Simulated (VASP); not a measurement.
# Ba2NiTeO6 with PBEsol + U: from relaxation to properties, part 2 of 5

Wanted: the relaxed cell of Ba2NiTeO6 and its properties. The start is a cell from a database of measured crystal structures.

VASP 6.6.1; PBEsol, DFT+U (Ni d 4 eV), spin-polarised from an antiferromagnetic start; plane waves and PAW (Ba_sv, Ni, Te, O).

So far: Set-up; Full relaxation (PBEsol + U).

**2. Full relaxation (PBEsol + U) (continued)**

From OUTCAR (step 2):

```text
ion  position               nearest neighbor table
   1  0.284  0.432  0.148-  13 2.84  12 2.84  14 2.84  17 2.92  15 2.92  15 2.92  17 2.92  16 2.92
                            16 2.92  19 3.09  18 3.09  20 3.09   6 3.41   6 3.41   6 3.41   5 3.48
   2  0.716  0.568  0.852-  11 2.84   9 2.84  10 2.84  19 2.92  18 2.92  18 2.92  19 2.92  20 2.92
                            20 2.92  17 3.09  15 3.09  16 3.09   5 3.41   5 3.41   5 3.41   6 3.48
   3  0.126  0.747  0.621-  11 2.90   9 2.90   9 2.90  11 2.90  10 2.90  10 2.90  14 2.94  13 2.94
                            12 2.94  19 2.95  18 2.95  20 2.95   7 3.54   7 3.54   7 3.54   8 3.62
   4  0.874  0.253  0.379-  13 2.90  12 2.90  12 2.90  13 2.90  14 2.90  14 2.90  10 2.94  11 2.94
                             9 2.94  17 2.95  15 2.95  16 2.95   7 3.54   7 3.54   7 3.54   8 3.62
   5  0.406  0.189  0.783-  20 2.01  18 2.01  19 2.01  10 2.17   9 2.17  11 2.17   7 2.70   2 3.41
                             2 3.41   2 3.41   1 3.48   3 3.69   3 3.69   3 3.69
   6  0.594  0.811  0.217-  16 2.01  15 2.01  17 2.01  14 2.17  12 2.17  13 2.17   7 2.70   1 3.41
                             1 3.41   1 3.41   2 3.48   4 3.69   4 3.69   4 3.69
   7  0.500  0.000  0.500-  10 1.93  14 1.93  12 1.93   9 1.93  13 1.93  11 1.93   5 2.70   6 2.70
                             3 3.54   4 3.54   3 3.54   4 3.54   3 3.54   4 3.54
   8  0.000  0.000  0.000-  16 1.93  20 1.93  19 1.93  17 1.93  15 1.93  18 1.93   3 3.62   4 3.62
                             1 3.63   2 3.63   2 3.63   1 3.63   1 3.63   2 3.63
   9  0.153  0.234  0.622-   7 1.93   5 2.17   2 2.84   3 2.90   3 2.90   4 2.94
  10  0.612  0.234  0.622-   7 1.93   5 2.17   2 2.84   3 2.90   3 2.90   4 2.94
  11  0.612  0.775  0.622-   7 1.93   5 2.17   2 2.84   3 2.90   3 2.90   4 2.94
  12  0.847  0.766  0.378-   7 1.93   6 2.17   1 2.84   4 2.90   4 2.90   3 2.94
  13  0.388  0.225  0.378-   7 1.93   6 2.17   1 2.84   4 2.90   4 2.90   3 2.94
  14  0.388  0.766  0.378-   7 1.93   6 2.17   1 2.84   4 2.90   4 2.90   3 2.94
  15  0.273  0.922  0.117-   8 1.93   6 2.01   1 2.92   1 2.92   4 2.95   2 3.09
  16  0.804  0.922  0.117-   8 1.93   6 2.01   1 2.92   1 2.92   4 2.95   2 3.09
  17  0.804  0.391  0.117-   8 1.93   6 2.01   1 2.92   1 2.92   4 2.95   2 3.09
  18  0.727  0.078  0.883-   8 1.93   5 2.01   2 2.92   2 2.92   3 2.95   1 3.09
  19  0.196  0.609  0.883-   8 1.93   5 2.01   2 2.92   2 2.92   3 2.95   1 3.09
  20  0.196  0.078  0.883-   8 1.93   5 2.01   2 2.92   2 2.92   3 2.95   1 3.09

  LATTYP: Found a trigonal (rhomboedric) cell.
 ALAT       =    10.1021949215
 COS(alpha) =     0.8353563001

 Subroutine GETGRP returns: Found 12 space group operations
 (whereof 12 operations were pure point group operations)

The static configuration has the point symmetry D_3d.

 Found     32 irreducible k-points:

   k-points           NKPTS =     32   k-points in BZ     NKDIM =     32   number of bands    NBANDS=    102

   dimension x,y,z NGX =    48 NGY =   48 NGZ =   80
   dimension x,y,z NGXF=    96 NGYF=   96 NGZF=  160

   ENCUT  =  520.0 eV  38.22 Ry    6.18 a.u.  10.78 10.78 18.78*2*pi/ulx,y,z

   NELECT =     144.0000    total number of electrons

 k-points in reciprocal lattice and weights: Automatic mesh
   0.00000000  0.00000000  0.00000000       0.005
   0.16666667 -0.00000000  0.00000000       0.028
   0.33333333 -0.00000000  0.00000000       0.028
   0.50000000 -0.00000000 -0.00000000       0.014
  -0.00000000  0.16666667 -0.00000000       0.028
   0.33333333  0.16666667 -0.00000000       0.028
   0.50000000  0.16666667  0.00000000       0.056
  -0.33333333  0.16666667  0.00000000       0.056
  -0.16666667  0.16666667 -0.00000000       0.056
[...]
-0.16666667  0.16666667  0.33333333       0.028
   0.00000000  0.00000000  0.50000000       0.005

atom =   5  type =  2  l = 2

 onsite density matrix

spin component  1

  0.9891 -0.0000  0.0000 -0.0189 -0.0000
 -0.0000  1.0064 -0.0000  0.0000 -0.0189
  0.0000 -0.0000  0.9755 -0.0000 -0.0000
 -0.0189  0.0000 -0.0000  1.0064  0.0000
 -0.0000 -0.0189 -0.0000  0.0000  0.9891

spin component  2

  0.7107  0.0000  0.0000  0.3699 -0.0000
  0.0000  0.4541 -0.0000 -0.0000  0.3699
  0.0000 -0.0000  0.9711  0.0000 -0.0000
  0.3699 -0.0000  0.0000  0.4541 -0.0000
 -0.0000  0.3699 -0.0000 -0.0000  0.7107

 occupancies and eigenvectors

  o =  0.1909  v =  0.0000  0.0000  0.0000  0.0000  0.0000 -0.0000  0.8148 -0.0000  0.0000 -0.5798      0.0000  0.0000  0.0000  0.0000  0.0000  0.0000  0.0000  0.0000  0.0000  0.0000
  o =  0.1909  v =  0.0000  0.0000  0.0000  0.0000  0.0000 -0.5798 -0.0000  0.0000  0.8148  0.0000      0.0000  0.0000  0.0000  0.0000  0.0000  0.0000  0.0000  0.0000  0.0000  0.0000
  o =  0.9711  v =  0.0000  0.0000  0.0000  0.0000  0.0000  0.0000 -0.0000 -1.0000  0.0000 -0.0000      0.0000  0.0000  0.0000  0.0000  0.0000  0.0000  0.0000  0.0000  0.0000  0.0000
  o =  0.9739  v =  0.0000  0.0000  0.0000  0.0000  0.0000  0.8148  0.0000 -0.0000  0.5798  0.0000      0.0000  0.0000  0.0000  0.0000  0.0000  0.0000  0.0000  0.0000  0.0000  0.0000
  o =  0.9739  v =  0.0000  0.0000  0.0000  0.0000  0.0000 -0.0000  0.5798 -0.0000 -0.0000  0.8148      0.0000  0.0000  0.0000  0.0000  0.0000  0.0000  0.0000  0.0000  0.0000  0.0000
  o =  0.9755  v =  0.0000  0.0000  1.0000  0.0000  0.0000  0.0000  0.0000  0.0000  0.0000  0.0000      0.0000  0.0000  0.0000  0.0000  0.0000  0.0000  0.0000  0.0000  0.0000  0.0000
  o =  0.9770  v = -0.8418 -0.0000  0.0000 -0.5398 -0.0000  0.0000  0.0000  0.0000  0.0000  0.0000      0.0000  0.0000  0.0000  0.0000  0.0000  0.0000  0.0000  0.0000  0.0000  0.0000
  o =  0.9770  v =  0.0000  0.5398 -0.0000 -0.0000  0.8418  0.0000  0.0000  0.0000  0.0000  0.0000      0.0000  0.0000  0.0000  0.0000  0.0000  0.0000  0.0000  0.0000  0.0000  0.0000
  o =  1.0185  v =  0.0000  0.8418  0.0000  0.0000 -0.5398  0.0000  0.0000  0.0000  0.0000  0.0000      0.0000  0.0000  0.0000  0.0000  0.0000  0.0000  0.0000  0.0000  0.0000  0.0000
  o =  1.0185  v =  0.5398 -0.0000  0.0000 -0.8418 -0.0000  0.0000  0.0000  0.0000  0.0000  0.0000      0.0000  0.0000  0.0000  0.0000  0.0000  0.0000  0.0000  0.0000  0.0000  0.0000

atom =   6  type =  2  l = 2

 onsite density matrix

spin component  1

spin component  2

 occupancies and eigenvectors

  o =  0.1909  v = -0.0000  0.8148 -0.0000  0.0000 -0.5798  0.0000  0.0000  0.0000  0.0000  0.0000      0.0000  0.0000  0.0000  0.0000  0.0000  0.0000  0.0000  0.0000  0.0000  0.0000
  o =  0.1909  v = -0.5798 -0.0000  0.0000  0.8148  0.0000  0.0000  0.0000  0.0000  0.0000  0.0000      0.0000  0.0000  0.0000  0.0000  0.0000  0.0000  0.0000  0.0000  0.0000  0.0000
[...]
6 -86.6133       7 -91.2443       8 -91.3275       9 -69.8855      10 -69.8855
      11 -69.8855      12 -69.8855      13 -69.8855      14 -69.8855      15 -69.7577
      16 -69.7577      17 -69.7577      18 -69.7577      19 -69.7577      20 -69.7577

 E-fermi :   3.8957

 spin component 1
 k-point     1 :       0.0000    0.0000    0.0000
  band No.  band energies     occupation
    ...
     68       3.4397      1.00000
     69       3.4397      1.00000
     70       3.6187      1.00000
     71       3.6319      1.00000
     72       3.6319      1.00000
     73       6.2991      0.00000
     74       7.0362      0.00000
     75       7.0362      0.00000
     76       7.3738      0.00000
     77       8.9730      0.00000
    ...

 k-point     2 :       0.1667   -0.0000    0.0000
  band No.  band energies     occupation
    ...
     68       3.4041      1.00000
     69       3.4512      1.00000
     70       3.4670      1.00000
     71       3.5555      1.00000
     72       3.6424      1.00000
     73       6.4145      0.00000
     74       7.0455      0.00000
     75       7.1006      0.00000
     76       7.5805      0.00000
     77       9.1293      0.00000
    ...

 k-point     3 :       0.3333   -0.0000    0.0000
  band No.  band energies     occupation
    ...
     68       3.2446      1.00000
     69       3.4572      1.00000
     70       3.4892      1.00000
     71       3.5681      1.00000
     72       3.6473      1.00000
     73       6.3411      0.00000
     74       7.0570      0.00000
     75       7.4829      0.00000
     76       7.9804      0.00000
     77       9.6395      0.00000
    ...

 k-point     4 :       0.5000   -0.0000   -0.0000
  band No.  band energies     occupation
    ...
     68       3.2032      1.00000
     69       3.4538      1.00000
     70       3.5120      1.00000
     71       3.5867      1.00000
     72       3.6542      1.00000
     73       6.2849      0.00000
     74       7.0603      0.00000
     75       7.6262      0.00000
     76       8.2476      0.00000
     77      10.0282      0.00000
    ...

 k-point     5 :      -0.0000    0.1667   -0.0000
  band No.  band energies     occupation
    ...
     68       3.4113      1.00000
     69       3.4546      1.00000
     70       3.4688      1.00000
     71       3.5502      1.00000
     72       3.6410      1.00000
     73       6.4198      0.00000
     74       7.0403      0.00000
     75       7.1341      0.00000
     76       7.5626      0.00000
     77       9.0093      0.00000
    ...

 k-point     6 :       0.3333    0.1667   -0.0000
  band No.  band energies     occupation
    ...
     68       3.3357      1.00000
     69       3.4575      1.00000
     70       3.4777      1.00000
     71       3.5278      1.00000
     72       3.5867      1.00000
     73       6.3756      0.00000
     74       7.0314      0.00000
     75       7.4010      0.00000
     76       7.8760      0.00000
     77       9.4808      0.00000
    ...

  Total       -0.0156100     -0.0156100      0.1114540      0.0000000     -0.0000000      0.0000000
  in kB       -0.0906773     -0.0906773      0.6474275      0.0000000     -0.0000000      0.0000000
  external PRESSURE =       0.1553576 kB  Pullay stress =       0.0000000 kB

  energy-cutoff  :      520.00
  volume of cell :      275.81
      direct lattice vectors                 reciprocal lattice vectors
    -2.894430573  5.013300811  0.000000000    -0.172745550  0.099734690  0.035073627
     2.894430573  5.013300811  0.000000000     0.172745550  0.099734690 -0.070147254
    -2.894430573 -1.671100270 -9.503816993    -0.000000000  0.000000000 -0.105220881

 POSITION                                       TOTAL-FORCE (eV/Angst)
 -----------------------------------------------------------------------------------
      0.00000      3.34220     -1.38256        -0.000000     -0.000000      0.004955
     -2.89443      5.01330     -8.12126        -0.000000      0.000000     -0.004955
     -0.00000      3.34220     -5.92248        -0.000000     -0.000000      0.008191
     -2.89443      5.01330     -3.58134         0.000000      0.000000     -0.008191
     -2.89443      1.67110     -7.40960         0.000000     -0.000000      0.003347
     -0.00000      6.68440     -2.09421        -0.000000      0.000000     -0.003347
      0.00000      6.68440     -4.75191        -0.000000     -0.000000      0.000000
      0.00000      3.34220     -9.50382        -0.000000     -0.000000      0.000000
     -1.56151      0.90154     -5.93630        -0.005786      0.003341      0.002871
     -2.89443      3.21023     -5.93630         0.000000     -0.006681      0.002871
     -1.33292      5.91484     -5.93630         0.005786      0.003341      0.002871
     -1.33292      7.45396     -3.56751         0.005786     -0.003341     -0.002871
     -1.56151      2.44066     -3.56751        -0.005786     -0.003341     -0.002871
      0.00000      5.14527     -3.56751        -0.000000      0.006681     -0.002871
      1.52749      5.80251     -1.13038        -0.007098      0.004098      0.004341
     -0.00000      8.44819     -1.13038        -0.000000     -0.008196      0.004341
     -1.52749      5.80251     -1.13038         0.007098      0.004098      0.004341
     -4.42192      2.55300     -8.37344         0.007098     -0.004098     -0.004341
     -1.36694      2.55300     -8.37344        -0.007098     -0.004098     -0.004341
     -2.89443     -0.09269     -8.37344        -0.000000      0.008196     -0.004341
 -----------------------------------------------------------------------------------
    total drift:                               -0.000000      0.000000     -0.000000

  FREE ENERGIE OF THE ION-ELECTRON SYSTEM (eV)
  ---------------------------------------------------
  free  energy   TOTEN  =      -125.7199222399 eV

  energy  without entropy=     -125.7199222399  energy(sigma->0) =     -125.71992224

 reached required accuracy - stopping structural energy minimisation

 total charge
# of ion       s       p       d       tot
------------------------------------------
    1        1.994   5.620   0.257   7.871
    2        1.994   5.620   0.257   7.871
    3        1.997   5.622   0.272   7.891
    4        1.997   5.622   0.272   7.891
    5        0.347   0.447   8.240   9.033
    6        0.347   0.447   8.240   9.033
    7        1.213   1.629   0.545   3.388
    8        1.201   1.563   0.520   3.285
    9        1.570   3.431   0.000   5.001
   10        1.570   3.431   0.000   5.001
   11        1.570   3.431   0.000   5.001
   12        1.570   3.431   0.000   5.001
   13        1.570   3.431   0.000   5.001
   14        1.570   3.431   0.000   5.001
   15        1.558   3.460   0.000   5.018
   16        1.558   3.460   0.000   5.018
   17        1.558   3.460   0.000   5.018
   18        1.558   3.460   0.000   5.018
   19        1.558   3.460   0.000   5.018
   20        1.558   3.460   0.000   5.018
--------------------------------------------------
tot         29.855  67.919  18.602 116.376

 magnetization (x)
# of ion       s       p       d       tot
------------------------------------------
    1        0.000   0.000   0.001   0.001
    2       -0.000  -0.000  -0.001  -0.001
    3       -0.000  -0.001  -0.005  -0.007
    4        0.000   0.001   0.005   0.007
    5        0.005   0.004   1.665   1.674
    6       -0.005  -0.004  -1.665  -1.674
    7        0.000   0.000   0.000   0.000
    8        0.000   0.000   0.000   0.000
    9        0.003   0.046   0.000   0.049
   10        0.003   0.046   0.000   0.049
   11        0.003   0.046   0.000   0.049
   12       -0.003  -0.046   0.000  -0.049
   13       -0.003  -0.046   0.000  -0.049
   14       -0.003  -0.046   0.000  -0.049
   15       -0.006  -0.015   0.000  -0.021
   16       -0.006  -0.015   0.000  -0.021
   17       -0.006  -0.015   0.000  -0.021
   18        0.006   0.015   0.000   0.021
   19        0.006   0.015   0.000   0.021
   20        0.006   0.015   0.000   0.021
--------------------------------------------------
tot          0.000   0.000   0.000   0.000

[... 1 further part left out ...]
```

CONTCAR:

```
Ba2NiTeO6
   1.00000000000000
    -2.8944305728295436    5.0133008110832327    0.0000000000000517
     2.8944305728295436    5.0133008110832327    0.0000000000000517
    -2.8944305728295436   -1.6711002703278890   -9.5038169930708598
  Ba              Ni              Te              O
     4     2     2    12
Direct
     0.2848420371833801    0.4303159256332397    0.1454738884498596
     0.7151579628166197    0.5696840743667602    0.8545261115501404
     0.1256105458647138    0.7487789082705725    0.6231683624058657
     0.8743894541352861    0.2512210917294275    0.3768316375941343
     0.4067849640457779    0.1864300719084513    0.7796451078626735
     0.5932150359542222    0.8135699280915487    0.2203548921373266
     0.5000000000000000    1.0000000000000000    0.5000000000000000
     0.0000000000000000    1.0000000000000000    1.0000000000000000
     0.1514503306731554    0.2365863411027576    0.6246230128786707
     0.6119633282240872    0.2365863411027576    0.6246230128786707
     0.6119633282240872    0.7760733435518190    0.6246230128786707
     0.8485496693268445    0.7634136588972424    0.3753769871213293
     0.3880366717759131    0.2239266564481812    0.3753769871213293
     0.3880366717759131    0.7634136588972424    0.3753769871213293
     0.2751979524552707    0.9218708170428059    0.1189395865408900
     0.8029312305019161    0.9218708170428059    0.1189395865408900
     0.8029312305019161    0.3941375389961607    0.1189395865408900
     0.7248020475447292    0.0781291829571939    0.8810604134591100
     0.1970687694980839    0.6058624610038393    0.8810604134591100
     0.1970687694980839    0.0781291829571939    0.8810604134591100
```

The magnetic state follows from one typed start and may not be the lowest. The gap is read on the k-mesh alone, so it is an upper bound where the band edges lie off the mesh. Harder data sets than Ba_sv exist (the GW ones), and pressures, volumes and forces can shift noticeably with them. The PAW data sets were made with PBE, which is usual practice but a small mismatch for other functionals. The run keeps the 12 symmetry operations of its start, so it cannot find a distortion of lower symmetry.

The steps of the relaxation:

```tsv
step	energy less that of the first step (eV)	largest force (eV/Å)	pressure (GPa)	volume (Å³)
1	0.0000	0.4477	0.24	277.40
2	-0.0432	0.2040	-1.45	278.22
3	-0.0472	0.2415	-1.12	278.04
4	-0.0610	0.1162	0.47	274.56
5	-0.0621	0.1063	0.16	275.28
6	-0.0647	0.0860	0.10	275.50
7	-0.0660	0.0618	0.04	275.77
8	-0.0670	0.0321	-0.11	276.05
9	-0.0670	0.0254	-0.09	276.02
10	-0.0672	0.0202	0.06	275.78
11	-0.0672	0.0231	0.06	275.75
12	-0.0675	0.0093	0.02	275.81
```

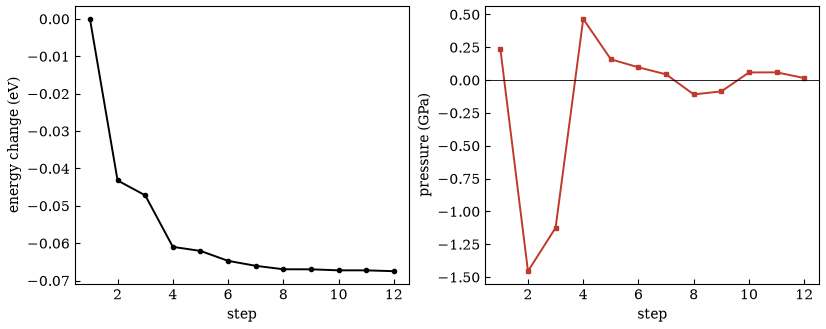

Energy and pressure along the relaxation.

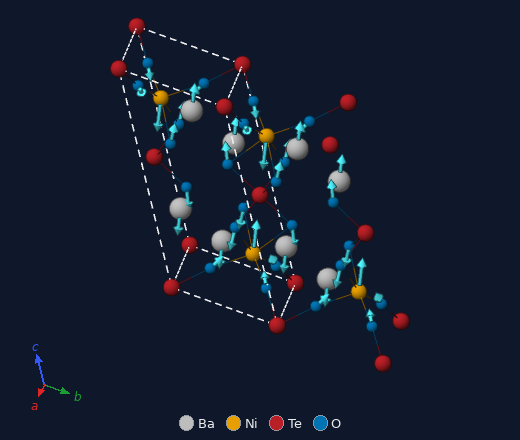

Displacements in the relaxation, exaggerated, measured against the changing cell; the longest in the cell stands for 0.04 Å. Bonds to atoms that aren't drawn are left out. 1×2×1 cells are drawn. Some periodic images of atoms are drawn too.

```tsv
conventional cell, symmetrised	before	after	change
a (Å)	5.797	5.789	-0.1 %
b (Å)	5.797	5.789	-0.1 %
c (Å)	28.595	28.511	-0.3 %
volume (Å³/atom)	13.87	13.79	-0.6 %
```

The atoms that moved most (Å, as changes of fractional coordinates times the final cell):

```tsv
atom	dx	dy	dz	length
Ni6	0.000	0.000	-0.037	0.037
Ni5	0.000	0.000	0.037	0.037
Ba1	0.000	0.000	0.025	0.025
Ba2	0.000	0.000	-0.025	0.025
O14	0.000	-0.005	0.024	0.025
O10	0.000	0.005	-0.024	0.025
O11	-0.004	-0.003	-0.024	0.025
O12	-0.004	0.003	0.024	0.025
```

The relaxed structure:

```cif
data_structure
_symmetry_space_group_name_H-M 'P 1'
_symmetry_Int_Tables_number 1
_cell_length_a 5.7889
_cell_length_b 5.7889
_cell_length_c 10.0744
_cell_angle_alpha 106.697
_cell_angle_beta 90.000
_cell_angle_gamma 60.000
_cell_volume 275.81
loop_
_atom_site_label
_atom_site_type_symbol
_atom_site_fract_x
_atom_site_fract_y
_atom_site_fract_z
_atom_site_occupancy
Ba1 Ba 0.28484 0.43032 0.14547 1
Ba2 Ba 0.71516 0.56968 0.85453 1
Ba3 Ba 0.12561 0.74878 0.62317 1
Ba4 Ba 0.87439 0.25122 0.37683 1
Ni5 Ni 0.40678 0.18643 0.77965 1
Ni6 Ni 0.59322 0.81357 0.22035 1
Te7 Te 0.50000 0.00000 0.50000 1
Te8 Te 0.00000 0.00000 0.00000 1
O9 O 0.15145 0.23659 0.62462 1
O10 O 0.61196 0.23659 0.62462 1
O11 O 0.61196 0.77607 0.62462 1
O12 O 0.84855 0.76341 0.37538 1
O13 O 0.38804 0.22393 0.37538 1
O14 O 0.38804 0.76341 0.37538 1
O15 O 0.27520 0.92187 0.11894 1
O16 O 0.80293 0.92187 0.11894 1
O17 O 0.80293 0.39414 0.11894 1
O18 O 0.72480 0.07813 0.88106 1
O19 O 0.19707 0.60586 0.88106 1
O20 O 0.19707 0.07813 0.88106 1
```

Numbers from this step:

| Property | Result |
| --- | --- |
| electrons | 144 |
| bands | 102 |
| irreducible k-points | 32 |
| symmetry operations | 12 |
| free energy (TOTEN) | -125.7199 eV |
| Fermi energy | 3.896 eV |
| pressure | 0.01554 GPa |
| metallic | no |
| valence top at k | -0.3333, 0, 0.3333 |
| conduction bottom at k | 0, 0.5, 0 |
| least direct gap at k | 0, 0.5, 0 |
| SCF cycles over all ionic steps | 90 |
| gap on the k-mesh | 2.582 eV |
| least direct gap on the k-mesh | 2.588 eV |

Spin moment in the PAW sphere by atom:

```tsv
atom	spin moment in the PAW sphere (μB)
Ba1	0.00
Ba2	0.00
Ba3	-0.01
Ba4	0.01
Ni5	1.67
Ni6	-1.67
Te7	0.00
Te8	0.00
O9	0.05
O10	0.05
O11	0.05
O12	-0.05
O13	-0.05
O14	-0.05
O15	-0.02
O16	-0.02
O17	-0.02
O18	0.02
O19	0.02
O20	0.02
```

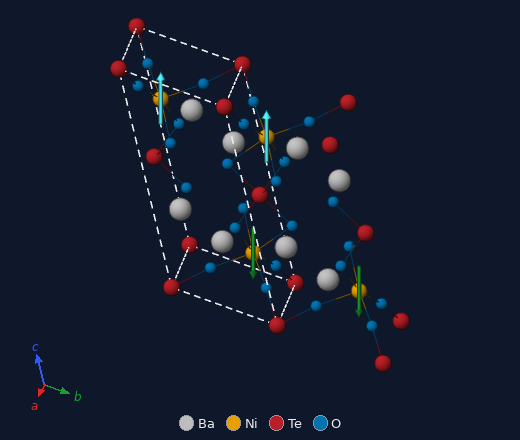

Spin moment in the PAW sphere as arrows, the longest 1.67 μB. Up and down stand for the sign. Arrows give size and sign along the axis of quantisation, drawn up and down the page. The two directions have two colours. Bonds to atoms that aren't drawn are left out. 1×2×1 cells are drawn. Some periodic images of atoms are drawn too.

It ends with a largest force of 0.009 eV/Å and a pressure of 0.02 GPa. The volume lies -0.6 % from that of the database's start, which holds the thermal and zero-point expansion of its experiment.

Measured cost of this study's runs, whether or not they are used above (VASP, PBEsol+U, spin-polarised, Ba2NiTeO6, 20 atoms, cutoff 520 eV), all on 8 MPI ranks of AMD EPYC 9R45 (Zen 5), shared host:

| run | k-mesh | wall time |
| --- | --- | --- |
| cell relaxation | 6×6×6 | 24 min |
| SCF | 6×6×6 | 3.8 min |
| SCF and bands | 6×6×6 | 12 min |
| SCF and DOS | 8×8×8 | 10 min |

(Continued in part 3 of 5.)

[Lines on the potential files, build, host, timing and source positions are cut from VASP's logs without a mark.]

[Logs are printed without paths, hosts, clocks, repeated set-up lines and the standing remarks that a program may print on its own settings, such as how far it seeks lower states.]

[Hosts, paths, dates, database ids (printed as entryN), source tags and the programs' standing remarks are cut or masked in the printed files.]

[A measured line is paired with the nearest computed mode of its activity, which favours agreement.]

[In band tables of VASP the shares of atoms and orbitals are scaled to a sum of 1 inside the atoms' spheres.]
